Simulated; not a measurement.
**Geometry relaxation of NbTlO$_{2}$ (part 1 of 2)**

NbTlO$_{2}$ (P-3m1, 4 atoms in the cell), computed with DFT PBE, scalar-relativistic, plane waves, PAW, no spin polarisation.

The structure was made by a generator, so it may or may not be a known phase. Figures and captions count atoms from 1; the log counts them from 0 in places.

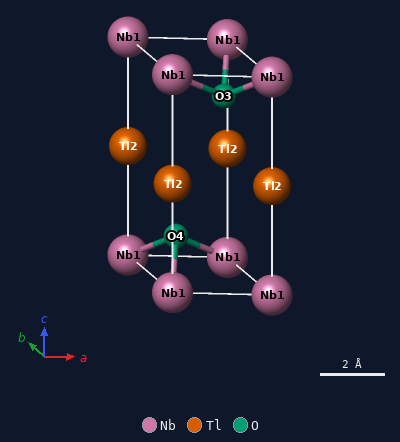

Fig. 1: The starting structure (ball-and-stick view of the cell of the calculation, seen at an oblique angle; atoms are numbered from 1 in the order of the input). An atom can appear more than once, as a periodic image.

Results in brief:

- outcome: converged
- space group (tolerance 0.01 Å): P-3m1 (164)
- electrons treated: 38
- free energy: −17132.8202 eV
- Fermi energy: 11.522 eV
- gap on the k-point mesh: none (metallic)
- pressure: 0.00 GPa
- final volume: 65.73 Å³
- largest force (length of the vector) at the end: 0.002 eV/Å
- final cell: a = 3.105 Å, b = 3.105 Å, c = 7.873 Å, α = 90.00°, β = 90.00°, γ = 120.00°
- hardware: 1 thread of AMD EPYC (Zen 5), 16 GiB of memory available, shared host
- wall time: 59 s
- peak memory: 0.6 GiB

Remarks:

Spin–orbit coupling is left out, which matters for Tl.

Input file:
```yaml
crystal:
  lattice:
    - [3.1322385168, 0.0, 0.0]
    - [-1.5661192584, 2.7125981263, 0.0]
    - [0.0, 0.0, 7.5528043941]
  atoms:
    - { symbol: Nb, position: [0.0, 0.0, 0.0] }
    - { symbol: Tl, position: [0.0, 0.0, 0.5] }
    - { symbol: O, position: [0.6666666667, 0.3333333333, 0.8522287975] }
    - { symbol: O, position: [0.3333333333, 0.6666666667, 0.1477712025] }
basis:
  ecutwfc: 420
kpoints:
  mp_grid: { grid: [18, 18, 6] }
hamiltonian:
  xc: pbe
scf:
  occupations: { method: gaussian, width: 0.1 }
output:
  forces: true
  stress: true
  eigenvalues: true
  write_density: true
  write_potential: true
  elf: true
  volumetric_format: npy
relax:
  adjacent_minimum: "off"
  f_tol: 0.01
  max_steps: 80
  cell: { stress_tol: 0.05 }
```

Launched with:
```bash
dft run input.yaml --threads 1 --pin off --max-ram 2560MiB --backend cpu --events-out ev --progress --plain --runs-dir out
```

Log:
```
Engine: dft, x86_64-unknown-linux-gnu
Pseudopotentials: kind: paw
Pseudopotential: Nb, paw, valence charge 13, recommended cutoff 420 eV (normal), Nb.paw
Pseudopotential: Tl, paw, valence charge 13, recommended cutoff 420 eV (normal), Tl.paw
Pseudopotential: O, paw, valence charge 6, recommended cutoff 420 eV (normal), O.paw
Functional definition: PBE
  parameter kappa = 0.804
  parameter beta = 0.06672455060314922
  exchange = pbe_x(kappa = kappa, mu = beta*pi^2/3)
  correlation = pbe_c(beta = beta)
Crystal: 4 atoms, lattice volume = 64.172 Å³
Basis set: ecut = 420 eV, 1249 PW (Γ), exchange–correlation on 48×48×108 points (8 copies of the dense FFT grid, shifted against one another)
Bands: 23, of which v1, the nominal top of the filled ones, is band 19 counted from 1 (18 counted from 0)
Symmetry: 12 space group operations
Space group: P-3m1 (ITA 164), of the structure as read, at distance tolerance 4.0e-5 Å
k-points: 202 of 1944
Non-local potential: Nb, projectors of the file, l = 0: 3, l = 1: 2, l = 2: 2, l = 3: 1
Non-local potential: Tl, projectors of the file, l = 0: 2, l = 1: 2, l = 2: 2, l = 3: 1
Non-local potential: O, projectors of the file, l = 0: 2, l = 1: 2, l = 2: 1
PAW form: soft (Blöchl's): semilocal exchange-correlation on the pseudo side does not see the compensation charge
PAW one-centre angular grid: Nb, 590 points (default); XC on 64 Gauss nodes
PAW one-centre angular grid: Tl, 590 points (default); XC on 64 Gauss nodes
PAW one-centre angular grid: O, 110 points (default); XC on 64 Gauss nodes
Initial density: superposition of atomic densities (neutral atoms: chi_scale 0, normalization atom), corrected by the library's trained network
Initial wavefunctions: pseudopotential atomic-orbital guess
Functional: x = pbe(κ = 0.804, μ = 0.2195149727645171), c = pbe(β = 0.06672455060314922)
SCF iter   1: F=—  HF=-17132.808923 eV  |F-HF|=—  |Δ(HF+E_count)|=         —  Δρ=5.56e-3  dr2=3.74e-2  ethr=1.77e-3  ⟨swp⟩=5.4  Hψ=21149  notcnv=0
preconditioner: auto → LDOS  [metal: Δε(μ)=0.003 eV  Ē_g=10.896 eV  σ=0.100 eV  W_gap=0.02  n_scr=24 (ndim 8)  ℏωp=25.4 eV  f_vac=0.014  D(μ)=3.13/eV (n_scr^D=36)  β→1.0]
SCF iter   2: F=—  HF=-17132.803340 eV  |F-HF|=—  |Δ(HF+E_count)|=   5.58e-3  Δρ=2.06e-3  dr2=3.21e-3  ethr=9.85e-5  ⟨swp⟩=1.5  Hψ=7046  notcnv=0
SCF iter   3: F=—  HF=-17132.803148 eV  |F-HF|=—  |Δ(HF+E_count)|=   1.92e-4  Δρ=5.81e-4  dr2=2.48e-4  ethr=8.45e-6  ⟨swp⟩=2.5  Hψ=7632  notcnv=0
SCF iter   4: F=—  HF=-17132.803154 eV  |F-HF|=—  |Δ(HF+E_count)|=   5.19e-6  Δρ=2.17e-4  dr2=4.48e-5  ethr=6.53e-7  ⟨swp⟩=2.0  Hψ=7570  notcnv=0
SCF iter   5: F=—  HF=-17132.803112 eV  |F-HF|=—  |Δ(HF+E_count)|=   4.15e-5  Δρ=7.77e-5  dr2=3.59e-6  ethr=1.18e-7  ⟨swp⟩=2.4  Hψ=7071  notcnv=0
SCF iter   6: F=—  HF=-17132.803111 eV  |F-HF|=—  |Δ(HF+E_count)|=   7.59e-7  Δρ=1.52e-5  dr2=2.31e-7  ethr=9.45e-9  ⟨swp⟩=2.2  Hψ=7820  notcnv=0
SCF iter   7: F=-17132.803111 eV  HF=-17132.803111 eV  |F-HF|=5.20e-10  |Δ(HF+E_count)|=   2.59e-8  Δρ=4.29e-6  dr2=8.30e-9  ethr=2.63e-10  ⟨swp⟩=7.8  Hψ=28488  notcnv=0
SCF 1 converged in 7 iterations: F = -17132.803111 eV  dr2 = 8.30e-9
  greatest PAW one-centre occupation: 0.998 electrons in one spin orbital (limit 2), on the Nb atom at site 0 (counted from 0), in its partial waves of l = 0
relax step   1: F+E_penalty+E_count = -17132.80311138 eV  Δ(F+E_penalty+E_count) = +0.000e0 eV  max|allowed force component| = 6.105e-2 eV/Å  Δτ_max = 0.0000 Å  P = -0.162 GPa  Ω = 64.172 Å³  (7 SCF iters, dr2 threshold 1.00e-7 eV, accepted)
Crystal: 4 atoms, lattice volume = 64.304 Å³
Initial density: handed on by an earlier stage of this run
Initial wavefunctions: those handed on with the density
iter 1 solved again at ethr=2.07e-5 eV; its pass at ethr=3.10e-3 eV (dr2=7.87e-3 eV) is discarded
SCF iter   1: F=—  HF=-17132.817566 eV  |F-HF|=—  |Δ(HF+E_count)|=         —  Δρ=2.51e-3  dr2=8.30e-3  ethr=2.07e-5  ⟨swp⟩=1.9  Hψ=31351  notcnv=0
preconditioner: auto → LDOS  [metal: Δε(μ)=0.014 eV  Ē_g=10.908 eV  σ=0.100 eV  W_gap=0.08  n_scr=24 (ndim 8)  ℏωp=25.4 eV  f_vac=0.019  D(μ)=2.95/eV (n_scr^D=36)  β→1.0]
SCF iter   2: F=—  HF=-17132.816216 eV  |F-HF|=—  |Δ(HF+E_count)|=   1.35e-3  Δρ=1.27e-3  dr2=7.41e-4  ethr=2.07e-5  ⟨swp⟩=2.0  Hψ=8053  notcnv=0
SCF iter   3: F=—  HF=-17132.816063 eV  |F-HF|=—  |Δ(HF+E_count)|=   1.53e-4  Δρ=2.69e-4  dr2=6.71e-5  ethr=1.95e-6  ⟨swp⟩=2.0  Hψ=8421  notcnv=0
SCF iter   4: F=—  HF=-17132.816009 eV  |F-HF|=—  |Δ(HF+E_count)|=   5.47e-5  Δρ=7.72e-5  dr2=6.04e-6  ethr=1.76e-7  ⟨swp⟩=2.8  Hψ=7729  notcnv=0
SCF iter   5: F=—  HF=-17132.816008 eV  |F-HF|=—  |Δ(HF+E_count)|=   2.81e-7  Δρ=1.98e-5  dr2=4.06e-7  ethr=1.59e-8  ⟨swp⟩=3.0  Hψ=8850  notcnv=0
SCF iter   6: F=-17132.816008 eV  HF=-17132.816008 eV  |F-HF|=2.90e-9  |Δ(HF+E_count)|=   1.38e-9  Δρ=4.64e-6  dr2=9.86e-9  ethr=1.05e-9  ⟨swp⟩=8.5  Hψ=30995  notcnv=0
SCF 2 converged in 6 iterations: F = -17132.816008 eV  dr2 = 9.86e-9
relax step   2: F+E_penalty+E_count = -17132.81600828 eV  Δ(F+E_penalty+E_count) = -1.290e-2 eV  max|allowed force component| = 1.701e-2 eV/Å  Δτ_max = 0.0012 Å  P = +0.407 GPa  Ω = 64.304 Å³  energy of the carried Pulay correction = -3.203e-4 eV  (6 SCF iters, dr2 threshold 4.00e-7 eV, accepted)
Crystal: 4 atoms, lattice volume = 65.147 Å³
Basis set: ecut = 420 eV, 1263 PW (Γ), exchange–correlation on 48×48×108 points (8 copies of the dense FFT grid, shifted against one another)
iter 1 solved again at ethr=8.74e-6 eV; its pass at ethr=3.10e-3 eV (dr2=3.32e-3 eV) is discarded
SCF iter   1: F=—  HF=-17132.815684 eV  |F-HF|=—  |Δ(HF+E_count)|=         —  Δρ=1.55e-3  dr2=3.13e-3  ethr=8.74e-6  ⟨swp⟩=2.0  Hψ=29191  notcnv=0
preconditioner: auto → LDOS  [metal: Δε(μ)=0.006 eV  Ē_g=10.896 eV  σ=0.100 eV  W_gap=0.04  n_scr=24 (ndim 8)  ℏωp=25.2 eV  f_vac=0.021  D(μ)=2.83/eV (n_scr^D=24)  β→1.0]
SCF iter   2: F=—  HF=-17132.815469 eV  |F-HF|=—  |Δ(HF+E_count)|=   2.15e-4  Δρ=3.91e-4  dr2=6.42e-5  ethr=8.25e-6  ⟨swp⟩=2.3  Hψ=6341  notcnv=0
SCF iter   3: F=—  HF=-17132.815416 eV  |F-HF|=—  |Δ(HF+E_count)|=   5.26e-5  Δρ=1.54e-4  dr2=2.04e-5  ethr=1.69e-7  ⟨swp⟩=2.0  Hψ=7687  notcnv=0
SCF iter   4: F=—  HF=-17132.815413 eV  |F-HF|=—  |Δ(HF+E_count)|=   2.96e-6  Δρ=6.28e-5  dr2=5.50e-6  ethr=5.38e-8  ⟨swp⟩=2.8  Hψ=7688  notcnv=0
SCF iter   5: F=-17132.815412 eV  HF=-17132.815413 eV  |F-HF|=1.88e-7  |Δ(HF+E_count)|=   5.49e-7  Δρ=1.44e-5  dr2=2.33e-7  ethr=1.05e-9  ⟨swp⟩=7.6  Hψ=31167  notcnv=0
SCF 3 converged in 5 iterations: F = -17132.815412 eV  dr2 = 2.33e-7
relax step   3: F+E_penalty+E_count = -17132.81541246 eV  Δ(F+E_penalty+E_count) = +5.958e-4 eV  max|allowed force component| = 3.328e-2 eV/Å  Δτ_max = 0.0141 Å  P = -0.205 GPa  Ω = 65.147 Å³  energy of the carried Pulay correction = -2.357e-3 eV  (5 SCF iters, dr2 threshold 4.00e-7 eV, accepted)
Crystal: 4 atoms, lattice volume = 65.216 Å³
iter 1 solved again at ethr=1.63e-6 eV; its pass at ethr=3.10e-3 eV (dr2=6.20e-4 eV) is discarded
SCF iter   1: F=—  HF=-17132.815458 eV  |F-HF|=—  |Δ(HF+E_count)|=         —  Δρ=4.66e-4  dr2=6.23e-4  ethr=1.63e-6  ⟨swp⟩=2.0  Hψ=27447  notcnv=0
preconditioner: auto → LDOS  [metal: Δε(μ)=0.014 eV  Ē_g=10.893 eV  σ=0.100 eV  W_gap=0.08  n_scr=24 (ndim 8)  ℏωp=25.2 eV  f_vac=0.020  D(μ)=2.83/eV (n_scr^D=24)  β→1.0]
SCF iter   2: F=—  HF=-17132.815405 eV  |F-HF|=—  |Δ(HF+E_count)|=   5.27e-5  Δρ=1.04e-4  dr2=4.53e-6  ethr=1.63e-6  ⟨swp⟩=1.0  Hψ=4656  notcnv=0
SCF iter   3: F=—  HF=-17132.815372 eV  |F-HF|=—  |Δ(HF+E_count)|=   3.35e-5  Δρ=5.91e-5  dr2=3.74e-6  ethr=3.95e-10  ⟨swp⟩=10.9  Hψ=41887  notcnv=0
SCF iter   4: F=—  HF=-17132.815371 eV  |F-HF|=—  |Δ(HF+E_count)|=   3.90e-7  Δρ=2.57e-5  dr2=1.08e-6  ethr=9.84e-9  ⟨swp⟩=1.3  Hψ=4712  notcnv=0
SCF iter   5: F=-17132.815371 eV  HF=-17132.815371 eV  |F-HF|=6.59e-8  |Δ(HF+E_count)|=   1.21e-7  Δρ=8.92e-6  dr2=7.29e-8  ethr=3.95e-10  ⟨swp⟩=7.0  Hψ=30024  notcnv=0
SCF 4 converged in 5 iterations: F = -17132.815371 eV  dr2 = 7.29e-8
relax step   4: F+E_penalty+E_count = -17132.81537124 eV  Δ(F+E_penalty+E_count) = +4.122e-5 eV  max|allowed force component| = 1.397e-2 eV/Å  Δτ_max = 0.0030 Å  P = -0.083 GPa  Ω = 65.216 Å³  energy of the carried Pulay correction = -2.522e-3 eV  (5 SCF iters, dr2 threshold 1.50e-7 eV, accepted)
Crystal: 4 atoms, lattice volume = 65.233 Å³
iter 1 solved again at ethr=5.99e-7 eV; its pass at ethr=3.10e-3 eV (dr2=2.28e-4 eV) is discarded
SCF iter   1: F=—  HF=-17132.815396 eV  |F-HF|=—  |Δ(HF+E_count)|=         —  Δρ=2.62e-4  dr2=2.27e-4  ethr=5.99e-7  ⟨swp⟩=1.0  Hψ=23345  notcnv=0
preconditioner: auto → LDOS  [metal: Δε(μ)=0.011 eV  Ē_g=10.894 eV  σ=0.100 eV  W_gap=0.06  n_scr=24 (ndim 8)  ℏωp=25.2 eV  f_vac=0.020  D(μ)=2.82/eV (n_scr^D=24)  β→1.0]
SCF iter   2: F=—  HF=-17132.815378 eV  |F-HF|=—  |Δ(HF+E_count)|=   1.80e-5  Δρ=5.06e-5  dr2=1.04e-6  ethr=5.98e-7  ⟨swp⟩=1.0  Hψ=4652  notcnv=0
SCF iter   3: F=—  HF=-17132.815348 eV  |F-HF|=—  |Δ(HF+E_count)|=   3.06e-5  Δρ=1.94e-5  dr2=4.56e-7  ethr=5.24e-11  ⟨swp⟩=10.0  Hψ=36019  notcnv=0
SCF iter   4: F=—  HF=-17132.815348 eV  |F-HF|=—  |Δ(HF+E_count)|=   4.27e-8  Δρ=7.87e-6  dr2=1.08e-7  ethr=1.20e-9  ⟨swp⟩=2.0  Hψ=7078  notcnv=0
SCF iter   5: F=-17132.815348 eV  HF=-17132.815348 eV  |F-HF|=8.01e-9  |Δ(HF+E_count)|=   1.01e-8  Δρ=2.23e-6  dr2=8.91e-9  ethr=5.24e-11  ⟨swp⟩=6.2  Hψ=29357  notcnv=0
SCF 5 converged in 5 iterations: F = -17132.815348 eV  dr2 = 8.91e-9
relax step   5: F+E_penalty+E_count = -17132.81534771 eV  Δ(F+E_penalty+E_count) = +2.353e-5 eV  max|allowed force component| = 4.393e-4 eV/Å  Δτ_max = 0.0015 Å  P = +0.000 GPa  Ω = 65.233 Å³  energy of the carried Pulay correction = -2.563e-3 eV  (5 SCF iters, dr2 threshold 1.99e-8 eV, accepted)
Initial wavefunctions: pseudopotential atomic-orbital guess (no wavefunctions were taken with the density)
iter 1 solved again at ethr=5.28e-8 eV; its pass at ethr=3.10e-3 eV (dr2=2.01e-5 eV) is discarded
SCF iter   1: F=—  HF=-17132.819595 eV  |F-HF|=—  |Δ(HF+E_count)|=         —  Δρ=2.73e-4  dr2=6.17e-6  ethr=5.28e-8  ⟨swp⟩=3.4  Hψ=33317  notcnv=0
preconditioner: auto → LDOS  [metal: Δε(μ)=0.011 eV  Ē_g=10.891 eV  σ=0.100 eV  W_gap=0.06  n_scr=24 (ndim 8)  ℏωp=25.2 eV  f_vac=0.021  D(μ)=2.83/eV (n_scr^D=24)  β→1.0]
SCF iter   2: F=—  HF=-17132.819678 eV  |F-HF|=—  |Δ(HF+E_count)|=   8.26e-5  Δρ=6.77e-5  dr2=1.86e-6  ethr=1.62e-8  ⟨swp⟩=2.0  Hψ=7697  notcnv=0
SCF iter   3: F=—  HF=-17132.819676 eV  |F-HF|=—  |Δ(HF+E_count)|=   1.29e-6  Δρ=1.05e-5  dr2=2.36e-8  ethr=4.89e-9  ⟨swp⟩=2.0  Hψ=7585  notcnv=0
SCF iter   4: F=—  HF=-17132.819676 eV  |F-HF|=—  |Δ(HF+E_count)|=   3.89e-8  Δρ=2.16e-6  dr2=2.68e-9  ethr=6.21e-11  ⟨swp⟩=2.0  Hψ=7710  notcnv=0
SCF iter   5: F=—  HF=-17132.819676 eV  |F-HF|=—  |Δ(HF+E_count)|=  3.13e-10  Δρ=6.96e-7  dr2=2.74e-10  ethr=7.07e-12  ⟨swp⟩=2.1  Hψ=7770  notcnv=0
SCF iter   6: F=-17132.819676 eV  HF=-17132.819676 eV  |F-HF|=2.91e-11  |Δ(HF+E_count)|=  2.18e-11  Δρ=1.67e-7  dr2=2.40e-11  ethr=1.00e-12  ⟨swp⟩=6.0  Hψ=21574  notcnv=0
SCF 6 converged in 6 iterations: F = -17132.819676 eV  dr2 = 2.40e-11
relax step   6: F+E_penalty+E_count = -17132.81967627 eV  Δ(F+E_penalty+E_count) = -4.329e-3 eV  max|allowed force component| = 1.628e-4 eV/Å  Δτ_max = 0.0000 Å  P = +0.100 GPa  Ω = 65.233 Å³  stress off target by 2.84e-1 GPa  SCF on the basis re-selected at this cell (its energy is not comparable with the rows above)  (6 SCF iters)
basis re-selected at this cell: Δ(F+E_penalty+E_count) = -4.329e-3 eV, ΔP = +0.100 GPa vs the last step (what re-selecting the basis moved, of the pressure what is left beyond the Pulay correction that the steps carried, after the strain that the cell walked since its last selection, with what the two solves' SCF thresholds leave and, on support functions, any second-order correction that the steps lacked; it is no measure of the basis error at this ecutwfc). This SCF's stress stands 2.84e-1 GPa from its target on what of the cell is left free (relax.cell.stress_tol is 5.00e-2 GPa) and its largest allowed force component is 1.63e-4 eV/Å (relax.f_tol is 1.00e-2 eV/Å): not within both, so this SCF does not close the relaxation
Crystal: 4 atoms, lattice volume = 65.605 Å³
iter 1 solved again at ethr=2.75e-6 eV; its pass at ethr=3.10e-3 eV (dr2=1.04e-3 eV) is discarded
SCF iter   1: F=—  HF=-17132.819295 eV  |F-HF|=—  |Δ(HF+E_count)|=         —  Δρ=8.49e-4  dr2=9.99e-4  ethr=2.75e-6  ⟨swp⟩=2.4  Hψ=28578  notcnv=0
preconditioner: auto → LDOS  [metal: Δε(μ)=0.004 eV  Ē_g=10.890 eV  σ=0.100 eV  W_gap=0.02  n_scr=24 (ndim 8)  ℏωp=25.1 eV  f_vac=0.023  D(μ)=2.75/eV (n_scr^D=24)  β→1.0]
SCF iter   2: F=—  HF=-17132.819221 eV  |F-HF|=—  |Δ(HF+E_count)|=   7.34e-5  Δρ=1.87e-4  dr2=1.48e-5  ethr=2.63e-6  ⟨swp⟩=1.9  Hψ=5655  notcnv=0
SCF iter   3: F=—  HF=-17132.819207 eV  |F-HF|=—  |Δ(HF+E_count)|=   1.40e-5  Δρ=6.75e-5  dr2=3.72e-6  ethr=3.88e-8  ⟨swp⟩=2.0  Hψ=8387  notcnv=0
SCF iter   4: F=—  HF=-17132.819207 eV  |F-HF|=—  |Δ(HF+E_count)|=   6.02e-7  Δρ=2.59e-5  dr2=9.23e-7  ethr=9.78e-9  ⟨swp⟩=2.3  Hψ=6370  notcnv=0
SCF iter   5: F=-17132.819207 eV  HF=-17132.819207 eV  |F-HF|=3.06e-8  |Δ(HF+E_count)|=   8.68e-8  Δρ=6.33e-6  dr2=4.26e-8  ethr=5.31e-10  ⟨swp⟩=6.6  Hψ=31046  notcnv=0
SCF 7 converged in 5 iterations: F = -17132.819207 eV  dr2 = 4.26e-8
relax step   7: F+E_penalty+E_count = -17132.81920657 eV  Δ(F+E_penalty+E_count) = +4.697e-4 eV  max|allowed force component| = 7.627e-4 eV/Å  Δτ_max = 0.0072 Å  P = +0.050 GPa  Ω = 65.605 Å³  energy of the carried Pulay correction = -9.119e-4 eV  (5 SCF iters, dr2 threshold 2.02e-7 eV, accepted)
Crystal: 4 atoms, lattice volume = 65.728 Å³
iter 1 solved again at ethr=1.95e-7 eV; its pass at ethr=3.10e-3 eV (dr2=7.42e-5 eV) is discarded
SCF iter   1: F=—  HF=-17132.818932 eV  |F-HF|=—  |Δ(HF+E_count)|=         —  Δρ=2.38e-4  dr2=7.14e-5  ethr=1.95e-7  ⟨swp⟩=2.4  Hψ=27583  notcnv=0
preconditioner: auto → LDOS  [metal: Δε(μ)=0.003 eV  Ē_g=10.881 eV  σ=0.100 eV  W_gap=0.02  n_scr=24 (ndim 8)  ℏωp=25.1 eV  f_vac=0.023  D(μ)=2.75/eV (n_scr^D=24)  β→1.0]
SCF iter   2: F=—  HF=-17132.818923 eV  |F-HF|=—  |Δ(HF+E_count)|=   8.86e-6  Δρ=5.59e-5  dr2=1.40e-6  ethr=1.88e-7  ⟨swp⟩=2.3  Hψ=6129  notcnv=0
SCF iter   3: F=—  HF=-17132.818924 eV  |F-HF|=—  |Δ(HF+E_count)|=   3.79e-7  Δρ=2.25e-5  dr2=4.22e-7  ethr=3.69e-9  ⟨swp⟩=2.0  Hψ=7720  notcnv=0
SCF iter   4: F=—  HF=-17132.818923 eV  |F-HF|=—  |Δ(HF+E_count)|=   6.83e-8  Δρ=8.86e-6  dr2=1.10e-7  ethr=1.11e-9  ⟨swp⟩=2.2  Hψ=7182  notcnv=0
SCF iter   5: F=-17132.818923 eV  HF=-17132.818923 eV  |F-HF|=3.76e-9  |Δ(HF+E_count)|=   1.03e-8  Δρ=2.08e-6  dr2=4.85e-9  ethr=2.17e-11  ⟨swp⟩=6.3  Hψ=28277  notcnv=0
SCF 8 converged in 5 iterations: F = -17132.818923 eV  dr2 = 4.85e-9
relax step   8: F+E_penalty+E_count = -17132.81892345 eV  Δ(F+E_penalty+E_count) = +2.831e-4 eV  max|allowed force component| = 2.327e-3 eV/Å  Δτ_max = 0.0021 Å  P = -0.007 GPa  Ω = 65.728 Å³  energy of the carried Pulay correction = -1.220e-3 eV  (5 SCF iters, dr2 threshold 8.24e-9 eV, accepted)
iter 1 solved again at ethr=3.63e-8 eV; its pass at ethr=3.10e-3 eV (dr2=1.38e-5 eV) is discarded
SCF iter   1: F=—  HF=-17132.820134 eV  |F-HF|=—  |Δ(HF+E_count)|=         —  Δρ=1.06e-4  dr2=5.29e-7  ethr=3.63e-8  ⟨swp⟩=3.6  Hψ=33884  notcnv=0
preconditioner: auto → LDOS  [metal: Δε(μ)=0.003 eV  Ē_g=10.880 eV  σ=0.100 eV  W_gap=0.02  n_scr=24 (ndim 8)  ℏωp=25.1 eV  f_vac=0.023  D(μ)=2.76/eV (n_scr^D=24)  β→1.0]
SCF iter   2: F=—  HF=-17132.820199 eV  |F-HF|=—  |Δ(HF+E_count)|=   6.52e-5  Δρ=2.26e-5  dr2=2.20e-7  ethr=1.39e-9  ⟨swp⟩=2.0  Hψ=7704  notcnv=0
SCF iter   3: F=—  HF=-17132.820199 eV  |F-HF|=—  |Δ(HF+E_count)|=   9.15e-8  Δρ=3.57e-6  dr2=2.35e-9  ethr=5.79e-10  ⟨swp⟩=2.0  Hψ=7585  notcnv=0
SCF iter   4: F=—  HF=-17132.820199 eV  |F-HF|=—  |Δ(HF+E_count)|=   4.19e-8  Δρ=7.75e-7  dr2=4.33e-10  ethr=6.19e-12  ⟨swp⟩=2.0  Hψ=7719  notcnv=0
SCF iter   5: F=-17132.820199 eV  HF=-17132.820199 eV  |F-HF|=1.46e-11  |Δ(HF+E_count)|=  7.28e-12  Δρ=2.55e-7  dr2=3.13e-11  ethr=1.00e-12  ⟨swp⟩=4.2  Hψ=24466  notcnv=0
SCF 9 converged in 5 iterations: F = -17132.820199 eV  dr2 = 3.13e-11
relax step   9: F+E_penalty+E_count = -17132.82019912 eV  Δ(F+E_penalty+E_count) = -1.276e-3 eV  max|allowed force component| = 2.260e-3 eV/Å  Δτ_max = 0.0000 Å  P = +0.001 GPa  Ω = 65.728 Å³  stress off target by 2.98e-2 GPa  SCF on the basis re-selected at this cell (its energy is not comparable with the rows above)  (5 SCF iters)
```
